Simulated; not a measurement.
# Angle-resolved view of the (100) face of CsCl-type TiFe (8-atom slab), part 4 of 5

Wanted: the bands by layer, the work function or ionisation potential, and valence spectra of the (100) face of CsCl-type TiFe (8-atom slab).

DFT, PBEsol, plane-wave PAW, default files, scalar-relativistic.

So far, work function, upper face (eV): step 3 (relaxation) 4.28; step 4 (layer-resolved bands, DOS and potential) 4.27.

## (5) Core levels by total-energy differences

System of this step: TiFe. The cell holds 32 atoms: 16 Fe and 16 Ti. Its edges and angles: a = 5.952 Å, b = 5.952 Å, c = 23.416 Å, α = 90.0°, β = 90.0°, γ = 90.0°. It derives from TiFe. How the cell was made: stoichiometric; faces unlike. Regions: L1, 4 atoms (4 Fe); L2, 4 atoms (4 Ti); L3, 4 atoms (4 Fe); mid, 8 atoms (4 Ti and 4 Fe); rest, 12 atoms (8 Ti and 4 Fe). Vacuum lies along c.

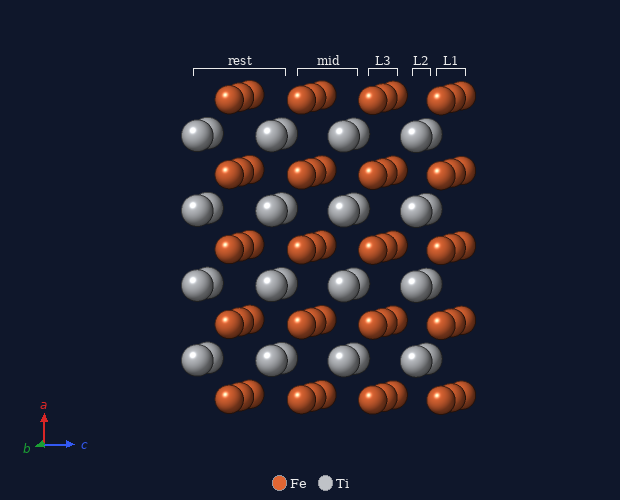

The cell of this step (iron orange, titanium light grey). 2×1×1 cells are drawn. Some periodic images of atoms are drawn too.

Core levels are what XPS measures. Each chosen atom gets a core hole in a self-consistent pass of its own, in a cell repeated 2×2×1 to part the hole from its images.

input.yaml reads:

```yaml
crystal:
  lattice:
    - [5.952, 0.0, 0.0]
    - [0.0, 5.952, 0.0]
    - [0.0, 0.0, 23.416]
  atoms:
    - { symbol: Fe, position: [0.5, 0.5, 0.7035955358], spin: 3.0 }
    - { symbol: Fe, position: [0.5, 1.0, 0.7035955358], spin: 3.0 }
    - { symbol: Fe, position: [1.0, 0.5, 0.7035955358], spin: 3.0 }
    - { symbol: Fe, position: [1.0, 1.0, 0.7035955358], spin: 3.0 }
    - { symbol: Ti, position: [0.25, 0.25, 0.6523234518], spin: 1.0 }
    - { symbol: Ti, position: [0.25, 0.75, 0.6523234518], spin: 1.0 }
    - { symbol: Ti, position: [0.75, 0.25, 0.6523234518], spin: 1.0 }
    - { symbol: Ti, position: [0.75, 0.75, 0.6523234518], spin: 1.0 }
    - { symbol: Fe, position: [0.5, 0.5, 0.5866868785], spin: 3.0 }
    - { symbol: Fe, position: [0.5, 1.0, 0.5866868785], spin: 3.0 }
    - { symbol: Fe, position: [1.0, 0.5, 0.5866868785], spin: 3.0 }
    - { symbol: Fe, position: [1.0, 1.0, 0.5866868785], spin: 3.0 }
    - { symbol: Ti, position: [0.25, 0.25, 0.5282401419], spin: 1.0 }
    - { symbol: Ti, position: [0.25, 0.75, 0.5282401419], spin: 1.0 }
    - { symbol: Ti, position: [0.75, 0.25, 0.5282401419], spin: 1.0 }
    - { symbol: Ti, position: [0.75, 0.75, 0.5282401419], spin: 1.0 }
    - { symbol: Fe, position: [0.5, 0.5, 0.4646358181], spin: 3.0 }
    - { symbol: Fe, position: [0.5, 1.0, 0.4646358181], spin: 3.0 }
    - { symbol: Fe, position: [1.0, 0.5, 0.4646358181], spin: 3.0 }
    - { symbol: Fe, position: [1.0, 1.0, 0.4646358181], spin: 3.0 }
    - { symbol: Ti, position: [0.25, 0.25, 0.40468056], spin: 1.0 }
    - { symbol: Ti, position: [0.25, 0.75, 0.40468056], spin: 1.0 }
    - { symbol: Ti, position: [0.75, 0.25, 0.40468056], spin: 1.0 }
    - { symbol: Ti, position: [0.75, 0.75, 0.40468056], spin: 1.0 }
    - { symbol: Fe, position: [0.5, 0.5, 0.341134267], spin: 3.0 }
    - { symbol: Fe, position: [0.5, 1.0, 0.341134267], spin: 3.0 }
    - { symbol: Fe, position: [1.0, 0.5, 0.341134267], spin: 3.0 }
    - { symbol: Fe, position: [1.0, 1.0, 0.341134267], spin: 3.0 }
    - { symbol: Ti, position: [0.25, 0.25, 0.277587974], spin: 1.0 }
    - { symbol: Ti, position: [0.25, 0.75, 0.277587974], spin: 1.0 }
    - { symbol: Ti, position: [0.75, 0.25, 0.277587974], spin: 1.0 }
    - { symbol: Ti, position: [0.75, 0.75, 0.277587974], spin: 1.0 }
magnetization:
  spin_polarized: true
kpoints:
  mp_grid: { grid: [6, 6, 1] }
scf:
  occupations: { method: fermi_dirac, width: 0.05 }
  n_extra_bands: 8
hamiltonian:
  xc: pbesol
  pseudopotentials: { kind: paw }
output:
  forces: true
  write_potential: true
  volumetric_format: []
  core_levels: { shells: { Ti: "2p", Fe: "2p" }, counted_from: fermi_level }
efield:
  axis: 3
  dipole_correction: true
```

Launch:

```sh
$ dft run input.yaml --threads 4 --pin off --max-ram 14336MiB --backend cpu --events-out ev --progress --plain --runs-dir out
```

Numbers of over 12 decimals in the logs are rounded to 6 here.

The program printed:

```text
Error: inconsistent input (scf.n_extra_bands): n_bands = 232 cannot host the net starting moment |Σ_I m_I| = 64.0000 μB: with N_el = 448 the majority spin channel must hold (N_el + |M|)/2 = 256.0000 electrons at no more than one per band — at least 256 bands (232 bands cap the reachable moment at 2·n_bands − N_el = 16.0000 μB); raise scf.n_extra_bands until at least 256 bands are solved (omitted, it auto-derives to 308) or lower the seeds (crystal.atoms[].spin / magnetization.per_species / magnetization.initial_magnetization)
```

Wall time 0.11 s (4 threads of Arm Neoverse V1, shared host); peak memory 0.09 GiB.

The run ended with an error.

The program's message: “Error: inconsistent input (scf.n_extra_bands): n_bands = 232 cannot host the net starting moment |Σ_I m_I| = 64.0000 μB: with N_el = 448 the majority spin channel must hold (N_el + |M|)/2 = 256.0000 e …”

## (6) A slab without images along the normal

System of this step: TiFe. The cell holds 8 atoms: 4 Fe and 4 Ti. Cell: a = 2.976 Å, b = 2.976 Å, c = 23.416 Å, α = 90.0°, β = 90.0°, γ = 90.0°. It derives from TiFe. How the cell was made: stoichiometric; faces unlike. Regions: L1, 1 atom (1 Fe); L2, 1 atom (1 Ti); L3, 1 atom (1 Fe); mid, 2 atoms (1 Ti and 1 Fe); rest, 3 atoms (2 Ti and 1 Fe). Vacuum lies along c.

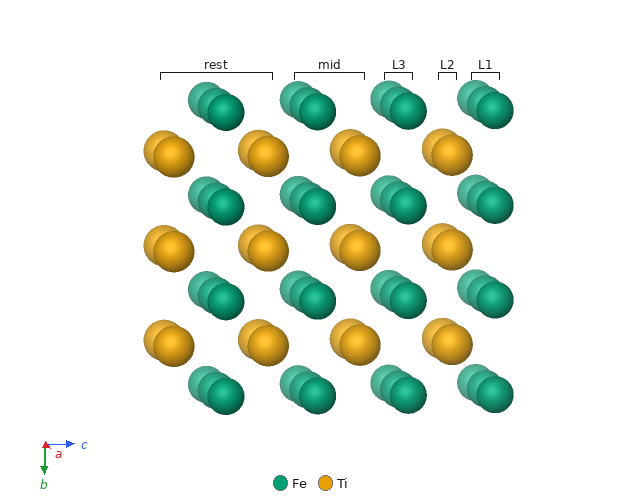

The cell of this step (iron teal, titanium orange). 2×3×1 cells are drawn. Some periodic images of atoms are drawn too.

Cutting the Coulomb interaction along the normal removes the images by another route.

input.yaml reads:

```yaml
crystal:
  lattice:
    - [2.976, 0.0, 0.0]
    - [0.0, 2.976, 0.0]
    - [0.0, 0.0, 23.416]
  atoms:
    - { symbol: Fe, position: [1.0, 1.0, 0.7035955358], spin: 3.0 }
    - { symbol: Ti, position: [0.5, 0.5, 0.6523234518], spin: 1.0 }
    - { symbol: Fe, position: [1.0, 1.0, 0.5866868785], spin: 3.0 }
    - { symbol: Ti, position: [0.5, 0.5, 0.5282401419], spin: 1.0 }
    - { symbol: Fe, position: [1.0, 1.0, 0.4646358181], spin: 3.0 }
    - { symbol: Ti, position: [0.5, 0.5, 0.40468056], spin: 1.0 }
    - { symbol: Fe, position: [1.0, 1.0, 0.341134267], spin: 3.0 }
    - { symbol: Ti, position: [0.5, 0.5, 0.277587974], spin: 1.0 }
  periodic: [true, true, false]
magnetization:
  spin_polarized: true
kpoints:
  mp_grid: { grid: [12, 12, 1] }
scf:
  occupations: { method: fermi_dirac, width: 0.05 }
  n_extra_bands: 8
hamiltonian:
  xc: pbesol
  pseudopotentials: { kind: paw }
output:
  forces: true
  write_potential: true
  volumetric_format: []
  dos:
    projected: true
    de: 0.05
    e_range: [-30, 12]
    method: { smearing: { sigma: 0.15, scheme: gaussian } }
```

The program printed:

```text
Warning: crystal.periodic: the lattice vector that does not repeat stood 0.000° off the slab's normal, 23.416 Å along it as the deck builds it. The run solves the slab on a vector along the normal, 43.751 Å long, with every atom where it was (on the deck's vector they left 13.44 Å outside them, and the widest stretch free of ions among them is 1.54 Å). A fractional position that the run reports is one of the run's ce [...]
[...]
crystal.periodic: the lattice vector that does not repeat stood 0.000° off the slab's normal, 23.416 Å along it as the deck builds it. The run solves the slab on a vector along the normal, 43.751 Å long, with every atom where it was (on the deck's vector they left 13.44 Å outside them, and the widest stretch free of ions among them is 1.54 Å). A fractional position that the run reports is one of the run's cell, which [...]
[...]
Crystal: 8 atoms, lattice volume = 387.482 Å³
Basis set: ecut = 420 eV, 7335 PW (Γ), exchange–correlation on 40×40×600 points (8 copies of the dense FFT grid, shifted against one another)
Bands: 64, of which v1, the nominal top of the filled ones, is band 56 counted from 1 (55 counted from 0)
Symmetry: 8 space group operations
[...]
k-points: 28 of 144
[...]
Starting moments: Σ|m| = 16 μB on 8 of 8 sites
[...]
SCF iter   1: F=—  HF=-27691.652672 eV  |F-HF|=—  |Δ(HF+E_count)|=         —  Δρ=7.85e-2 (↑7.85e-2 ↓5.98e-2)  dr2=8.49e1  dr2_m=1.49e1  M=4.274 μB ∫|m|=6.915 μB  β_m=0.30  ethr=3.10e-3  ⟨swp⟩=9.7  Hψ=23940  notcnv=0
[...]
SCF iter  53: F=-27690.898358 eV  HF=-27690.898358 eV  |F-HF|=2.44e-9  |Δ(HF+E_count)|=   3.75e-9  Δρ=4.44e-7 (↑3.60e-7 ↓4.44e-7)  dr2=3.06e-9  dr2_m=1.06e-10  M=0.268 μB ∫|m|=3.280 μB  ethr=2.47e-11  ⟨swp⟩=9.2  Hψ=24555  notcnv=0
SCF 1 converged in 53 iterations: F = -27690.898358 eV  dr2 = 3.06e-9
[...]
SCF iter   4: F=—  HF=-27690.898614 eV  |F-HF|=—  |Δ(HF+E_count)|=   2.58e-1  Δρ=8.20e-4 (↑4.66e-4 ↓8.20e-4)  dr2=5.54e-2  dr2_m=3.45e-4  M=0.286 μB ∫|m|=3.427 μB  ethr=8.93e-7  ⟨swp⟩=1.8  Hψ=12705  notcnv=0
[...]
SCF converged after 53 iterations
[...]
Magnetization: 0.2681 μB (56.1341 up, 55.8659 down)
Absolute magnetization: 3.2938 μB (∫|ρ↑−ρ↓|, with the PAW one-centre terms)
[...]
Per-site moments (μB) at R_I (Å): [(1.542243, 0.999383), (-0.322659, 0.999383), (0.021225, 1.035476), (-0.045244, 1.035476), (0.032248, 1.043491), (-0.020756, 1.043491), (0.056832, 1.063133), (-0.526108, 1.063133)]
Free energy (F): -27690.898358 eV
[...]
Internal energy: -27690.834615 eV  (E = F + TS)
E sigma→0 (E₀):  -27690.866486 eV
Entropy (-TS):   -0.063743 eV (-7.968 meV/atom)
Fermi energy:    -4.067164 eV
[...]
--- Forces (eV/Å), atoms counted from 1 ---
  atom   1  Fe    -0.00000000     0.00000000    -0.02292847
  atom   2  Ti     0.00000000     0.00000000     0.01730514
  atom   3  Fe     0.00000000     0.00000000     0.00373765
  atom   4  Ti     0.00000000     0.00000000     0.00611466
  atom   5  Fe     0.00000000     0.00000000     0.00486668
  atom   6  Ti     0.00000000     0.00000000    -0.29496536
  atom   7  Fe     0.00000000     0.00000000    -0.77927477
  atom   8  Ti     0.00000000     0.00000000     1.06515059
  max |Σ_I F_I| component: 6.12e-6 eV/Å
--- Band table (eV; the first three rows and the last of 56) ---
  k-point 0 ↑: bands = [... 52 lower, -4.8619, -4.8619, -4.8034, -4.7609, -4.5123, -4.3673, -3.7831, -3.6607, ... 4 higher]
  k-point 1 ↑: bands = [... 52 lower, -4.8823, -4.8140, -4.7307, -4.6607, -4.6223, -4.1866, -3.8062, -3.5478, ... 4 higher]
  k-point 2 ↑: bands = [... 52 lower, -4.9817, -4.9201, -4.7570, -4.6837, -4.2792, -3.9587, -3.7271, -3.2772, ... 4 higher]
  k-point 27 ↓: bands = [... 52 lower, -4.0978, -4.0741, -4.0741, -3.9541, -3.8833, -3.7221, -3.6161, -3.5871, ... 4 higher]
  the weakly bound empty levels are not read free of the cell's end (no_gap_told)
```

Elapsed: 7.4 min, on 4 threads; peak memory 3.1 GiB.

This step gave:

- Fermi energy: -4.067 eV
- absolute magnetization: 3.294 μB
- site moments: 1.542, -0.3227, 0.02122, -0.04524, 0.03225, -0.02076, 0.05683, -0.5261 μB
- work function, lower face: 3.869 eV

The DOS has structure finer than the step of the table below, so its rows give means over 1 eV, whole bins alone (the curve runs from -8.97 to 0.625 eV). Peaks (eV: height): total -1.2: 18.8; Fe 3d -1.2: 13.3; Ti 3d -3.2: 3.37, -2.0: 4.26; Ti 4s -5.1: 0.688, -4.4: 0.752, -3.1: 1.16, -1.1: 0.635; Fe 4s -5.9: 0.370, -3.8: 1.26, -1.3: 0.447, 0.3: 0.415.

* holds the states left over by the projection beside any projected weight of its own, shared among the starred shells. DOS against E, zero at the Fermi level; means over each step; values in states/eV/cell:

```
E (eV)   total    Fe 3d   Ti 3d   Ti 4s   Fe 4s   Ti 4p*   Fe 4p*
    -8  3.2e-5        0       0  2.1e-5  1.0e-5        0        0
    -7   0.222   4.0e-4  7.6e-4   0.144  0.0738  0.00187   7.5e-4
    -6   0.667  0.00729  0.0121   0.392   0.241   0.0108  0.00414
    -5    1.24   0.0632  0.0844   0.585   0.469   0.0261   0.0102
    -4    3.49    0.842   0.902   0.663    1.00   0.0544   0.0233
    -3    9.82     5.13    2.89   0.957   0.649    0.108   0.0893
    -2    15.0     10.4    3.67   0.224   0.287    0.216    0.189
    -1    14.3     9.93    2.90   0.490   0.352    0.310    0.284
     0    7.89     4.16    2.76   0.283   0.280    0.206    0.201
```

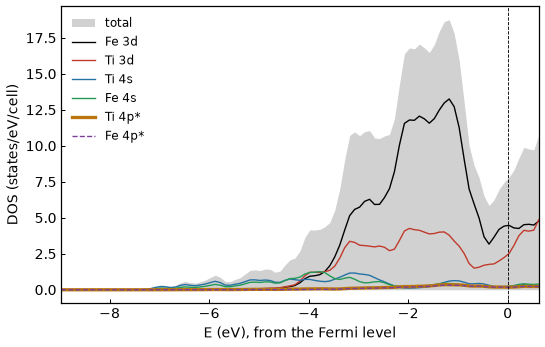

DOS against E.

Maxima picked by a test of local sharpness, so broad peaks and shoulders can be missing; peaks within 0.45 eV of a curve's cut are left out. Valence peaks, by row:

```
photon energy (eV)  binding energy (eV)  height (% of the maximum within 13 eV)  main shell  its share (%)
              21.2                 1.55                                     100       Fe 3d          51.86
              40.8                  1.4                                     100       Fe 3d          73.62
              1487                 1.35                                     100       Fe 3d          88.07
              2984                  1.3                                     100       Fe 3d          77.53
              5415                  3.1                                     100       Fe 4s          40.65
              5415                 1.25                                   99.73       Fe 3d           56.5
```

The planar mean, electrostatic potential oscillates, so the rows of the table below give means over windows of 1.46 Å about each position, cut where the curve ends. Its maxima inside the range that stand out by 2 % of the span (Å: eV): 7.3: -6.71, 8.8: -6.83, 10.2: -8.04, 11.7: -6.70, 13.0: -8.46, 14.4: -6.01, 31.8: 4.27. Its minima: 6.6: -10.5, 8.0: -11.3, 9.5: -10.4, 10.8: -11.3, 12.4: -10.4, 13.7: -11.4, 16.3: -11.8.

From the Fermi level. Table of planar mean, electrostatic potential by z; means over each step:

| z (Å) | planar mean, electrostatic potential (eV) |
| --- | --- |
| 0.73 | 3.87 |
| 2.19 | 3.86 |
| 3.65 | 3.71 |
| 5.11 | 0.880 |
| 6.57 | -8.65 |
| 8.03 | -9.13 |
| 9.49 | -9.01 |
| 10.95 | -9.33 |
| 12.41 | -9.06 |
| 13.87 | -9.14 |
| 15.33 | -9.81 |
| 16.79 | -6.90 |
| 18.25 | 3.60 |
| 19.71 | 4.24 |
| 21.17 | 4.26 |
| 22.63 | 4.27 |
| 24.09 | 4.27 |
| 25.55 | 4.27 |
| 27.01 | 4.27 |
| 28.47 | 4.27 |
| 29.93 | 4.27 |
| 31.39 | 4.27 |
| 32.85 | 4.19 |
| 34.31 | 3.89 |
| 35.77 | 3.87 |
| 37.23 | 3.87 |
| 38.69 | 3.87 |
| 40.15 | 3.87 |
| 41.61 | 3.87 |
| 43.07 | 3.87 |

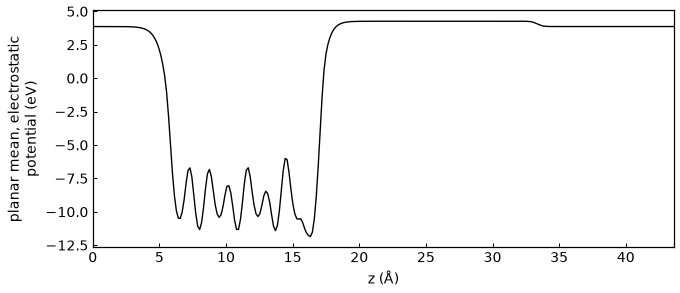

Planar mean, electrostatic potential, plotted against z.

Spectra as before, but with a recipe of its own (widths, and in some runs the light), which changes peak heights and what is resolved: Gaussian 0.45 eV, Lorentzian 0.2 eV plus 0.03 times the binding energy, unpolarised light, analyser at 90°, emission 0° from the normal, Fermi edge at 300 K; some photon energies differ too.

The two runs compared:

| quantity | this run | base run | difference |
| --- | --- | --- | --- |
| work function, upper face (eV) | 4.2652 | 4.2651 | 1.0e-4 |
| work function, lower face (eV) | 3.869 | 3.8674 | 0.00160 |
| DOS at the Fermi level (states/eV/cell) | 7.7242 | 7.7241 | 1.0e-4 |

The work function move by 0.00 eV at most against the base run, and the converged energy is the same to the last digits.

(Continued in part 5 of 5.)

[Logs are printed without paths, hosts, clocks, repeated set-up lines and the standing remarks that a program may print on its own settings, such as how far it seeks lower states.]

[Hosts, paths, dates, database ids (printed as entryN), source tags and the programs' standing remarks are cut or masked in the printed files.]

[Maps of the electrostatic potential energy from the program leave out the sawtooth potential of an applied field or a dipole correction, so their vacuum need not be flat; work functions include it.]
